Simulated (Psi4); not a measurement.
**CHP (methylidynephosphane), step by step**

Aim: a structure relaxation (B3LYP/def2-TZVP), then the harmonic vibrations, then a single-point energy (MP2/def2-TZVPP) of CHP (methylidynephosphane). 

Program for the calculation: Psi4 1.11.

**Measured values to compare with.**

NIST CCCBDB quotes, for the gas: dipole moment 0.39 D.

How close the calculation comes is told below.

**1. The structure to begin with**

The species is CHP (3 atoms), meant as a singlet with charge 0. As SMILES, `C#P`. The coordinates come from a GFN2-xTB relaxation. The run starts from this shape.

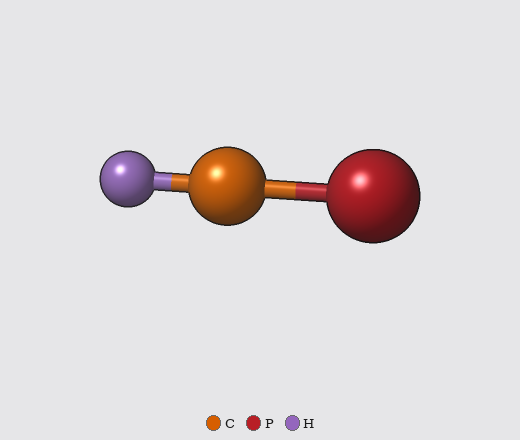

The structure, seen from a chosen angle (carbon orange, phosphorus red, hydrogen purple).

**2. A geometry optimisation at B3LYP/def2-TZVP (density fitting) (run 1)**

chp.py reads:

```python
import psi4

psi4.set_memory(1600000000)
psi4.set_num_threads(1)
psi4.set_output_file('run.log', False)

geom = psi4.geometry("""
C     -0.137100     0.059840    -0.066440
P      1.149220    -0.512680     0.574210
H     -1.012120     0.452840    -0.507770
symmetry c1
""")

psi4.set_options({
    'basis': 'def2-TZVP',
    'geom_maxiter': 60,
})

e_tot, wfn = psi4.optimize("b3lyp", return_wfn=True)
print(f'total energy {e_tot:.8f} hartree = {e_tot * 27.211386:.5f} eV')
print(geom.to_string(dtype='xyz', units='Angstrom'))
```

The run is started by

```
$ python chp.py
```

run.log:

```text
WARNING  [psi4.optking:38] Some dependencies such as QCElemental have not yet finished migration to pydantic v2. If issues are encountered please downgrade pydantic or upgrade QCElemental as appropriate
    			-----------------------------------------

    			 OPTKING 3.0: for geometry optimizations

    			        with contributions from

    			-----------------------------------------

		 -- Optimization Parameters --
	GEOM_MAXITER                   =              60
	ALG_GEOM_MAXITER               =              50
	PRINT                          =               1
	OPT_TYPE                       =             MIN
	STEP_TYPE                      =             RFO
	PROGRAM                        =            PSI4
	STEEPEST_DESCENT_TYPE          =         OVERLAP
	CONJUGATE_GRADIENT_TYPE        =        FLETCHER
	OPT_COORDINATES                =        INTERNAL
	RFO_FOLLOW_ROOT                =           False
	RFO_ROOT                       =               0
	ACCEPT_SYMMETRY_BREAKING       =           False
	DYNAMIC_LVL                    =               0
	DYNAMIC_LVL_MAX                =               0
	IRC_STEP_SIZE                  =             0.2
	IRC_DIRECTION                  =         FORWARD
	IRC_POINTS                     =              20
	IRC_MODE                       =          NORMAL
	IRC_CONVERGENCE                =            -0.7
	INTRAFRAG_STEP_LIMIT           =             0.5
	INTRAFRAG_STEP_LIMIT_MIN       =           0.001
	INTRAFRAG_STEP_LIMIT_MAX       =             1.0
	INTERFRAG_STEP_LIMIT           =             0.5
	INTERFRAG_STEP_LIMIT_MIN       =           0.001
	INTERFRAG_STEP_LIMIT_MAX       =             1.0
	ENSURE_BT_CONVERGENCE          =           False
	SIMPLE_STEP_SCALING            =           False
	CONSECUTIVE_BACKSTEPS          =               0
	RFO_NORMALIZATION_MAX          =             100
	RSRFO_ALPHA_MAX                =     100000000.0
	PRINT_TRAJECTORY_XYZ_FILE      =           False
	WRITE_TRAJECTORY               =           False
	FROZEN_DISTANCE                =
	FROZEN_BEND                    =
gradient() will perform analytic gradient computation.

   => Loading Basis Set <=

    Name: DEF2-TZVP
    Role: ORBITAL
    Keyword: BASIS

         ---------------------------------------------------------
                                   SCF
                              RKS Reference
                        1 Threads,   1525 MiB Core
         ---------------------------------------------------------

  ==> Geometry <==

    Molecular point group: c1
    Full point group: Cs

    Geometry (in Angstrom), charge = 0, multiplicity = 1:

       Center              X                  Y                   Z               Mass
    ------------   -----------------  -----------------  -----------------  -----------------
         C            0.584046131577     0.890790490798    -0.000000000000    12.000000000000
         P           -0.264267812889    -0.402729577436     0.000000000000    30.973761998420
         H            1.167677646131     1.770708341805    -0.000000000000     1.007825032230

  Running in c1 symmetry.

  Rotational constants: A = 695311.22976  B =      0.66536  C =      0.66536 [cm^-1]
  Rotational constants: A = 20844906264.59546  B =  19946.86068  C =  19946.84160 [MHz]
  Nuclear repulsion =   36.845191637469398

  Charge       = 0
  Multiplicity = 1
  Electrons    = 22
  Nalpha       = 11
  Nbeta        = 11

  ==> Algorithm <==

  SCF Algorithm Type is DF.
  DIIS enabled.
  MOM disabled.
  Fractional occupation disabled.
  Guess Type is SAD.
  Energy threshold   = 1.00e-08
  Density threshold  = 1.00e-08
  Integral threshold = 1.00e-12

  ==> Primary Basis <==

  Basis Set: DEF2-TZVP
    Blend: DEF2-TZVP
    Number of shells: 28
    Number of basis functions: 74
    Number of Cartesian functions: 84
    Spherical Harmonics?: true
    Max angular momentum: 3

  ==> DFT Potential <==

   => LibXC <=

    Version 7.1.2

   => Composite Functional: B3LYP <=

    B3LYP Hyb-GGA Exchange-Correlation Functional

    Deriv               =              1
    GGA                 =           TRUE
    Meta                =          FALSE

    Exchange Hybrid     =           TRUE
    MP2 Hybrid          =          FALSE

   => Exchange Functionals <=

    0.0800   Slater exchange
    0.7200         Becke 88

   => Exact (HF) Exchange <=

    0.2000               HF

   => Correlation Functionals <=

    0.1900   Vosko, Wilk & Nusair (VWN5_RPA)
    0.8100   Lee, Yang & Parr

   => LibXC Density Thresholds  <==

    XC_HYB_GGA_XC_B3LYP:  1.00E-15

   => Molecular Quadrature <=

    Radial Scheme          =       TREUTLER
    Pruning Scheme         =           NONE
    Nuclear Scheme         =       TREUTLER

    Blocking Scheme        =         OCTREE
    BS radius alpha        =              1
    Pruning alpha          =              1
    Radial Points          =             75
    Spherical Points       =            302
    Total Points           =          64851
    Total Blocks           =            548
    Max Points             =            256
    Max Functions          =             74
    Weights Tolerance      =       1.00E-15

   => Loading Basis Set <=

    Name: (DEF2-TZVP AUX)
 [-0.00889914 -0.01377704  0.00000000]
 [-0.00648921 -0.01008499  0.00000000]]
	   0.630335   0.000000   0.000000   0.000000
	   0.000000   0.390733   0.000000   0.000000
	   0.000000   0.000000   0.160000   0.000000
	   0.000000   0.000000   0.000000   0.160000

[... 28 lines left out ...]
	                                 ==> Convergence Check <==
[... 6 lines left out ...]
	   Step    Total Energy     Delta E     Max Force     RMS Force      Max Disp      RMS Disp   ~
[... 17 lines left out ...]
	Current energy:      -380.0405440166
[... 29 lines left out ...]
	Measures of convergence in internal coordinates in au.
[... 6 lines left out ...]
	  Convergence Criteria     1.00e-06 *    3.00e-04 *             o    1.20e-03 *             o
[... 43 lines left out ...]
	                                 ==> Convergence Check <==
[... 6 lines left out ...]
	   Step    Total Energy     Delta E     Max Force     RMS Force      Max Disp      RMS Disp
[... 6 lines left out ...]
	                      ===> Final Convergence Report <===
[... 20 lines left out ...]
	 Step         Total Energy             Delta E       MAX Force       RMS Force        MAX Disp        RMS Disp   ~
[... 55 lines left out ...]
   @DF-RKS iter   0:  -380.03664083890351   -3.80037e+02   7.30476e-04
[... 1 line left out ...]
   @DF-RKS iter   2:  -380.04048303180912    2.38331e-05   1.30730e-04 DIIS/ADIIS
[... 1 line left out ...]
   @DF-RKS iter   4:  -380.04054376488284   -1.93766e-05   9.34848e-06 DIIS
[... 1 line left out ...]
   @DF-RKS iter   6:  -380.04054401652866   -3.65981e-09   7.97764e-08 DIIS
[... 1 line left out ...]
   @DF-RKS iter   8:  -380.04054401655065    5.68434e-14   3.42692e-09 DIIS
[... 25 lines left out ...]
    Final Occupation by Irrep:
[... 9 lines left out ...]
    Nuclear Repulsion Energy =             37.0729649552603604
[... 1 line left out ...]
    Two-Electron Energy =                 203.4755940485910912
[... 1 line left out ...]
    Empirical Dispersion Energy =           0.0000000000000000
[... 1 line left out ...]
    Total Energy =                       -380.0405440165506548
[... 15 lines left out ...]
 Dipole Y            :         -1.9193298            2.0325766            0.1132468
[... 107 lines left out ...]
    Weights Tolerance      =       1.00E-15
[... 43 lines left out ...]
	Measures of convergence in internal coordinates in au.
[... 6 lines left out ...]
	  Convergence Criteria     1.00e-06 *    3.00e-04 *             o    1.20e-03 *             o
[... 194 lines left out ...]
                           Total Energy        Delta E     RMS |[F,P]|
[... 2 lines left out ...]
   @DF-RKS iter   1:  -380.04054461701128    2.84995e-04   7.15595e-06 DIIS
[... 1 line left out ...]
   @DF-RKS iter   3:  -380.04054480612098   -1.65570e-06   8.09452e-07 DIIS
[... 1 line left out ...]
   @DF-RKS iter   5:  -380.04054480851175   -5.70139e-11   3.24537e-08 DIIS
[... 1 line left out ...]
  Energy and wave function converged.
[... 30 lines left out ...]
  @DF-RKS Final Energy:  -380.04054480851511
[... 4 lines left out ...]
    One-Electron Energy =                -597.2358548147758484
    Two-Electron Energy =                 203.4822937249940082
    DFT Exchange-Correlation Energy =     -23.3666698614100277
    Empirical Dispersion Energy =           0.0000000000000000
    VV10 Nonlocal Energy =                  0.0000000000000000
    Total Energy =                       -380.0405448085151647

Computation Completed

Properties will be evaluated at   0.000000,   0.000000,   0.000000 [a0]

Properties computed using the SCF density matrix

 Multipole Moments:

 ------------------------------------------------------------------------------------
     Multipole            Electronic (a.u.)      Nuclear  (a.u.)        Total (a.u.)
 ------------------------------------------------------------------------------------

 L = 1.  Multiply by 2.5417464519 to convert [e a0] to [Debye]
 Dipole X            :         -1.2626506            1.3384029            0.0757523
 Dipole Y            :         -1.9184276            2.0318338            0.1134062
 Dipole Z            :         -0.0000000           -0.0000000           -0.0000000
 Magnitude           :                                                    0.1363795

 ------------------------------------------------------------------------------------

	total time  =          1 seconds =       0.02 minutes

         ------------------------------------------------------------
                                   SCF GRAD
         ------------------------------------------------------------

  ==> Geometry <==

    Molecular point group: c1
    Full point group: Cs

    Geometry (in Angstrom), charge = 0, multiplicity = 1:

       Center              X                  Y                   Z               Mass
    ------------   -----------------  -----------------  -----------------  -----------------
         C            0.579651175999     0.881541219253     0.000000000000    12.000000000000
         P           -0.262637816661    -0.399301088366    -0.000000000000    30.973761998420
         H            1.169912509950     1.775469142473    -0.000000000000     1.007825032230

  Nuclear repulsion =   37.079686142676664

  ==> Basis Set <==

  Basis Set: DEF2-TZVP
    Blend: DEF2-TZVP
    Number of shells: 28
    Number of basis functions: 74
    Number of Cartesian functions: 84
    Spherical Harmonics?: true
    Max angular momentum: 3

  ==> DFJKGrad: Density-Fitted SCF Gradients <==

    Gradient:                    1
    J tasked:                  Yes
    K tasked:                  Yes
    wK tasked:                  No
    Integrals threads:           1
    Memory [MiB]:             1144
    Schwarz Cutoff:          1E-12
    Fitting Condition:       1E-10

   => Auxiliary Basis Set <=

  Basis Set: (DEF2-TZVP AUX)
    Blend: DEF2-UNIVERSAL-JKFIT
    Number of shells: 69
    Number of basis functions: 221
    Number of Cartesian functions: 264
    Spherical Harmonics?: true
    Max angular momentum: 4

  ==> DFT Potential <==

   => LibXC <=

    Version 7.1.2

   => Composite Functional: B3LYP <=

    B3LYP Hyb-GGA Exchange-Correlation Functional

    Deriv               =              1
    GGA                 =           TRUE
    Meta                =          FALSE

    Exchange Hybrid     =           TRUE
    MP2 Hybrid          =          FALSE

   => Exchange Functionals <=

    0.0800   Slater exchange
    0.7200         Becke 88

   => Exact (HF) Exchange <=

    0.2000               HF

   => Correlation Functionals <=

    0.1900   Vosko, Wilk & Nusair (VWN5_RPA)
    0.8100   Lee, Yang & Parr

   => LibXC Density Thresholds  <==

    XC_HYB_GGA_XC_B3LYP:  1.00E-15

   => Molecular Quadrature <=

    Radial Scheme          =       TREUTLER
    Pruning Scheme         =           NONE
    Nuclear Scheme         =       TREUTLER

    Blocking Scheme        =         OCTREE
    BS radius alpha        =              1
    Pruning alpha          =              1
    Radial Points          =             75
    Spherical Points       =            302
    Total Points           =          64862
    Total Blocks           =            546
    Max Points             =            255
    Max Functions          =             74
    Weights Tolerance      =       1.00E-15

  -Total Gradient:
     Atom            X                  Y                   Z
    ------   -----------------  -----------------  -----------------
       1       -0.000112046597     0.000016716785     0.000000000000
       2        0.000037762391    -0.000019574968    -0.000000000000
       3        0.000068225856    -0.000006501976    -0.000000000000

	total time  =          1 seconds =       0.02 minutes

    			-----------------------------------------

    			 OPTKING 3.0: for geometry optimizations

    			        with contributions from

    			-----------------------------------------

	                            ===> Fragment 1 <==

	 Z (Atomic Numbers)          Masses                          Geom
	       6.000000            12.000000          1.09538197  1.66587147  0.00000000
	      15.000000            30.973762         -0.49631354 -0.75456970 -0.00000000
	       1.000000             1.007825          2.21081423  3.35515042 -0.00000000

	 - Coordinate -           - BOHR/RAD -       - ANG/DEG -
	 R(1,2)           =         2.896900           1.532974
	 R(1,3)           =         2.024315           1.071222
	 L(2,1,3)         =         3.139713         179.892326
	 l(2,1,3)         =         3.141593         180.000000

	        --- Internal Coordinate Step in ANG or DEG, aJ/ANG or AJ/DEG ---
	-------------------------------------------------------------------------------
	           Coordinate      Previous         Force          Change          New
	           ----------      --------        ------          ------        ------
	               R(1,2)       1.53297        0.00007       -0.00003       1.53295
	               R(1,3)       1.07122       -0.00030       -0.00008       1.07114
	             L(2,1,3)     179.89233        0.00001        0.05595     179.94828
	             l(2,1,3)     180.00000        0.00000        0.00000     180.00000
	-------------------------------------------------------------------------------

	                                 ==> Convergence Check <==

	Measures of convergence in internal coordinates in au.

	Criteria marked as inactive (o), active & met (*), and active & unmet ( ).

	----------------------------------------------------------------------------------------------
	   Step    Total Energy     Delta E     Max Force     RMS Force      Max Disp      RMS Disp
	----------------------------------------------------------------------------------------------
	  Convergence Criteria     1.00e-06 *    3.00e-04 *             o    1.20e-03 *             o
	----------------------------------------------------------------------------------------------
	     3    -380.04054481   -7.92e-07 *    1.22e-04 *    6.39e-05 o    9.77e-04 *    4.95e-04 o  ~
	----------------------------------------------------------------------------------------------

Next Geometry in Ang
	Fragment 1 (Ang)

	    C   0.5800007363   0.8813333257   0.0000000000
	    P  -0.2627523037  -0.3991711032  -0.0000000000
	    H   1.1696774366   1.7755470508  -0.0000000000

    Final optimized geometry and variables:
    Molecular point group: c1
    Full point group: Cs

    Geometry (in Angstrom), charge = 0, multiplicity = 1:

    C            0.579651175999     0.881541219253     0.000000000000
    P           -0.262637816661    -0.399301088366    -0.000000000000
    H            1.169912509950     1.775469142473    -0.000000000000
```

The script printed:

```text
Optimizer: Optimization complete!
total energy -380.04054481 hartree = -10341.42996 eV
3
0 1 CHP
C                     0.579651175999     0.881541219253     0.000000000000
P                    -0.262637816661    -0.399301088366     0.000000000000
H                     1.169912509950     1.775469142473     0.000000000000
```

Run time: 13 s. Hardware: 1 thread of AMD EPYC 7R43 (Zen 3), shared host; peak memory 0.36 GiB.

Step by step:

```
step  energy from the first frame kept (eV)  largest force (eV/Å)
   0                                 0.0000                1.4595
   1                                -0.0106                0.0344
   2                                -0.0106                0.0058
```

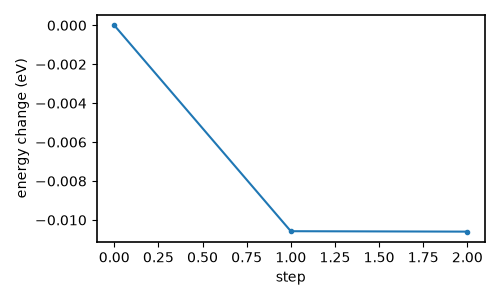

Energy along the run.

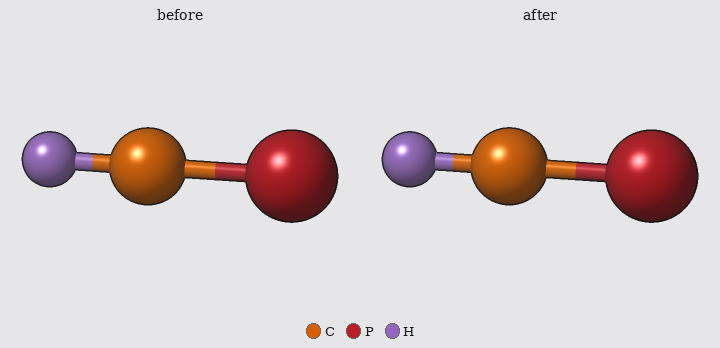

Before and after, at one scale.

After the run. Bond lengths: C1–P2 1.533 Å, C1–H3 1.071 Å. Angles: P2–C1–H3 179.9°.

(Part 1 of 2 ends here.)
